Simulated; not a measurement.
**Run report: HF, geometry relaxation**

System: HF.
Method: RKS PBE0-D4/def2-TZVP.

Figures and captions count atoms from 1; the log counts them from 0 in places.

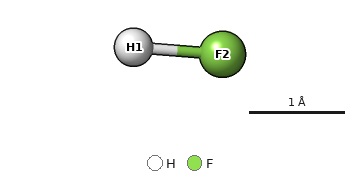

Figure 1. The starting structure (ball-and-stick view, seen at a tilt; atoms are numbered from 1 in the order of the input). Bond lengths as drawn: F–H 0.96 Å.

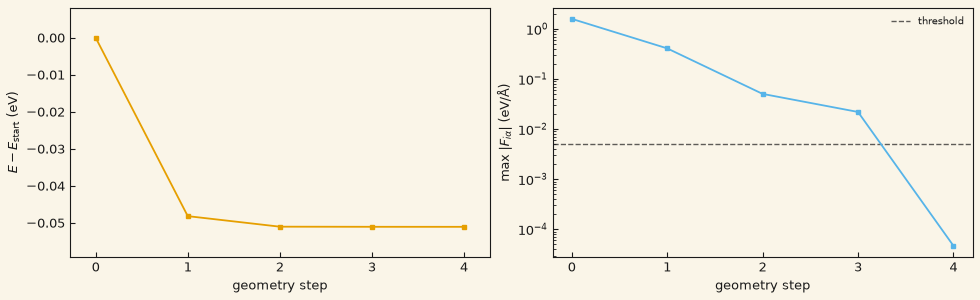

Figure 2. Progress of the relaxation, step by step (the first geometry is step 0 here and step 1 in the log).

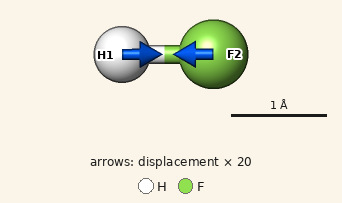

Figure 3. The starting structure with the displacements as blue arrows, magnified 20 times (ball-and-stick view, seen at a tilt). The two geometries are laid on each other by the best rigid fit. The largest moves after the best rigid fit, 0.022 Å, are those of H1 and F2. By element the largest moves are F 0.022 Å, H 0.022 Å. Among the contacts that change: H1–F2 0.963 → 0.920 Å. After 4 geometry steps the energy has fallen by 0.051 eV. The largest force component goes from 1.6 to under 0.0001 eV/Å. (Atoms are counted from 1 in the order of the input.)

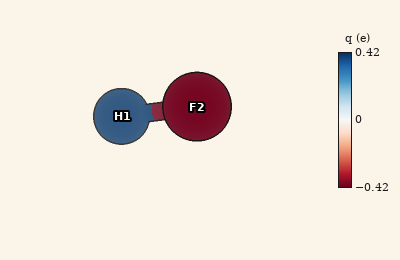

Figure 4. Mulliken charges, as the colour of each atom (ball-and-stick view, seen at a tilt; atoms are numbered from 1 in the order of the input). By element: H +0.40 and F −0.40 e.

These pictures come from the run below.

The input:
```yaml
crystal:
  periodic: [false, false, false]
  atoms:
    - {symbol: H, position_ang: [0.950046, 1.405665, 0.338087]}
    - {symbol: F, position_ang: [0.735109, 2.090708, 0.980204]}
basis:
  gaussian: {orbitals: def2-TZVP}
hamiltonian: {xc: pbe0, dispersion: d4}
relax: {f_tol: 0.005, max_steps: 200}
```

Launch command:
```bash
dft run in.yaml --threads 4 --pin off --events-out ev --progress --plain --max-ram 9574MiB
```

Output:
```
Functional definition: PBE0
  name "PBE0"
  cite "Adamo & Barone, J. Chem. Phys. 110, 6158 (1999) doi:10.1063/1.478522"
  cite "Perdew, Burke & Ernzerhof, Phys. Rev. Lett. 77, 3865 (1996) doi:10.1103/PhysRevLett.77.3865"
  parent pbe
  parameter a = 0.25
  parameter kappa = 0.804
  parameter beta = 0.06672455060314922
  exchange = (1 - a)*pbe_x(kappa = kappa, mu = beta*pi^2/3) + a*exact_x
  correlation = pbe_c(beta = beta)
200 factors; their error is unknown
mean field evaluation 1: about -2730.3587 eV, gradient 3.1e1 eV
mean field evaluation 2: about -2728.9167 eV, gradient 4.7e1 eV
mean field evaluation 4: about -2731.7381 eV, gradient 1.5e-1 eV
mean field evaluation 8: about -2731.7506 eV, gradient 1.4e-3 eV
mean field -2731.75062743 eV, -100.3899839110 hartree, gradient 7.5e-6 eV, S^2 0.000000; 0 other end points of the search recorded, 0 dependent functions left out
the calculation of the forces begins
reference -2731.75063645 eV, -100.3899842424 hartree; 5, 5 occupied and 32, 32 virtual orbitals, 200 factors
relax step   1: F+E_penalty+E_count = -2731.75215484 eV  Δ(F+E_penalty+E_count) = +0.000e0 eV  max|allowed force component| = 1.598e0 eV/Å  Δτ_max = 0.0000 Å  (21 SCF iters, accepted)
these checks for a lower state are left out or cut short: starts, cluster_reference, orbital_swaps, neighbouring_geometries, increment
200 factors; their error is unknown
mean field evaluation 16: about -2731.7988 eV, gradient 1.9e-1 eV
mean field -2731.79880884 eV, -100.3917545452 hartree, gradient 2.5e-5 eV, S^2 0.000000; 0 other end points of the search recorded, 0 dependent functions left out
the calculation of the forces begins
reference -2731.79881743 eV, -100.3917548607 hartree; 5, 5 occupied and 32, 32 virtual orbitals, 200 factors
relax step   2: F+E_penalty+E_count = -2731.80032537 eV  Δ(F+E_penalty+E_count) = -4.817e-2 eV  max|allowed force component| = 4.112e-1 eV/Å  Δτ_max = 0.0166 Å  (24 SCF iters, accepted)
these checks for a lower state are left out or cut short: starts, cluster_reference, orbital_swaps, neighbouring_geometries, increment
200 factors; their error is unknown
mean field -2731.80165875 eV, -100.3918592773 hartree, gradient 2.5e-5 eV, S^2 0.000000; 0 other end points of the search recorded, 0 dependent functions left out
the calculation of the forces begins
reference -2731.80166717 eV, -100.3918595867 hartree; 5, 5 occupied and 32, 32 virtual orbitals, 200 factors
relax step   3: F+E_penalty+E_count = -2731.80317166 eV  Δ(F+E_penalty+E_count) = -2.846e-3 eV  max|allowed force component| = 5.069e-2 eV/Å  Δτ_max = 0.0055 Å  (25 SCF iters, accepted)
these checks for a lower state are left out or cut short: starts, cluster_reference, orbital_swaps, neighbouring_geometries, increment
200 factors; their error is unknown
mean field evaluation 32: about -2731.8017 eV, gradient 1.9e-1 eV
mean field -2731.80169184 eV, -100.3918604934 hartree, gradient 2.5e-5 eV, S^2 0.000000; 0 other end points of the search recorded, 0 dependent functions left out
the calculation of the forces begins
reference -2731.80170028 eV, -100.3918608038 hartree; 5, 5 occupied and 32, 32 virtual orbitals, 200 factors
relax step   4: F+E_penalty+E_count = -2731.80320530 eV  Δ(F+E_penalty+E_count) = -3.364e-5 eV  max|allowed force component| = 2.208e-2 eV/Å  Δτ_max = 0.0008 Å  (25 SCF iters, accepted)
these checks for a lower state are left out or cut short: starts, cluster_reference, orbital_swaps, neighbouring_geometries, increment
200 factors; their error is unknown
mean field -2731.80169997 eV, -100.3918607921 hartree, gradient 2.5e-5 eV, S^2 0.000000; 0 other end points of the search recorded, 0 dependent functions left out
the calculation of the forces begins
reference -2731.80170840 eV, -100.3918611022 hartree; 5, 5 occupied and 32, 32 virtual orbitals, 200 factors
relax step   5: F+E_penalty+E_count = -2731.80321326 eV  Δ(F+E_penalty+E_count) = -7.960e-6 eV  max|allowed force component| = 4.740e-5 eV/Å  Δτ_max = 0.0003 Å  (25 SCF iters, accepted)
200 factors; their error is unknown
mean field evaluation 64: about -2731.8017 eV, gradient 6.9e-6 eV
mean field -2731.80169997 eV, -100.3918607921 hartree, gradient 2.5e-5 eV, S^2 0.000000; 1 other end points of the search recorded, 0 dependent functions left out
the calculation of the forces begins
reference -2731.80170840 eV, -100.3918611022 hartree; 5, 5 occupied and 32, 32 virtual orbitals, 200 factors
Total energy: -2731.80322170 eV, -100.3919167147 hartree
Atom 0 at     0.945230     1.421015     0.352475 Å, force    -0.000015     0.000047     0.000044 eV/Å
Atom 1 at     0.739925     2.075358     0.965816 Å, force     0.000015    -0.000047    -0.000044 eV/Å
Dipole moment:     0.089442    -0.285066    -0.267204 e Å
```

Trajectory as extended XYZ (Å, eV, eV/Å), 5 frames, from step=1 to step=5:
```
2
Properties=species:S:1:pos:R:3:forces:R:3 step=1 energy=-2731.75216
H     0.9500    1.4057    0.3381   -0.5013   1.5978   1.4977
F     0.7351    2.0907    0.9802    0.5013  -1.5978  -1.4977
2
Properties=species:S:1:pos:R:3:forces:R:3 step=2 energy=-2731.80033
H     0.9463    1.4175    0.3492   -0.1290   0.4112   0.3855
F     0.7388    2.0789    0.9691    0.1290  -0.4112  -0.3855
2
Properties=species:S:1:pos:R:3:forces:R:3 step=3 energy=-2731.80317
H     0.9451    1.4214    0.3529    0.0159  -0.0507  -0.0475
F     0.7401    2.0749    0.9654   -0.0159   0.0507   0.0475
2
Properties=species:S:1:pos:R:3:forces:R:3 step=4 energy=-2731.80321
H     0.9453    1.4208    0.3523   -0.0069   0.0221   0.0207
F     0.7399    2.0755    0.9660    0.0069  -0.0221  -0.0207
2
Properties=species:S:1:pos:R:3:forces:R:3 step=5 energy=-2731.80321
H     0.9452    1.4210    0.3525    0.0000   0.0000   0.0000
F     0.7399    2.0754    0.9658    0.0000   0.0000   0.0000
```

Key numbers:

| quantity | value |
| --- | --- |
| outcome | converged |
| total energy | −2731.8032 eV |
| mean-field energy | −2731.8017 eV |
| dispersion energy | −0.0015 eV |
| SCF solution under orbital rotations | stable |
| largest force (length of the vector) at the end | under 0.001 eV/Å |
| dipole moment | 1.93 D |
| hardware | 4 threads of Arm Neoverse V1, 23 GiB of memory available, shared host |
| wall time | 0.6 s (CPU time 1.6 s) |
| peak memory | 0.46 GiB |
